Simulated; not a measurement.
```yaml
crystal:
  lattice:
    - [4.73121, 0.00000, 0.00000]
    - [0.00000, 4.73121, 0.00000]
    - [0.00000, 0.00000, 4.45490]
  atoms:
    - { symbol: In, position: [0.00000, 0.50000, 0.50000] }
    - { symbol: In, position: [0.50000, 0.00000, 0.50000] }
    - { symbol: In, position: [0.50000, 0.50000, 0.00000] }
    - { symbol: Se, position: [0.00000, 0.00000, 0.00000] }
```

Space group P4/mmm; a point of a scan over the structure, not its minimum; a structure from a database of computed crystals, not necessarily the ambient phase; computed without spin polarisation; PAW files of the earlier set (soft_1).

Computed with DFT PBE+D3(BJ), scalar-relativistic, plane waves, PAW.

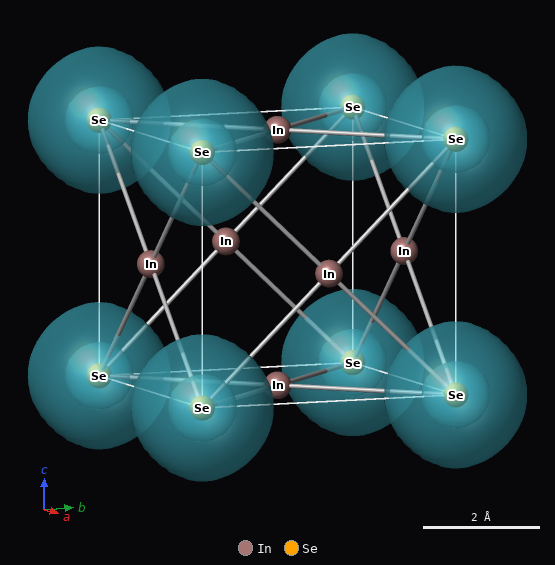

In₃Se. Isosurface of the electron localisation function at 0.65 (cyan), seen slightly off an axis. Only the valence region is drawn (cores and ρ < 0.01 e/Å³ removed). Sticks mark near contacts.

Core electrons are frozen (PAW), and the valence fields are smoothed inside the atomic spheres.

> Where are the electrons localised?

The surface consists of one region wrapped around Se (its valence shell), counted in one cell of 4 atoms. Regions shared between cells count once. Profiles from the grid: In–Se (3.25 Å): the ELF is about 0.20 at the midpoint. In–Se (3.35 Å): the ELF is about 0.20 at the midpoint.

Run time: the PBE+D3(BJ) single point behind this (4 atoms in its input) took 7 s of wall time on 2 threads of Intel Xeon 6975P-C (Granite Rapids), with a peak memory of 0.64 GiB. Command: `dft run input.yaml --threads 2 --pin off --max-ram 4096MiB --backend cpu --events-out ev --progress --plain --runs-dir out`. The host was shared, so the time is rough. The program was a development build.
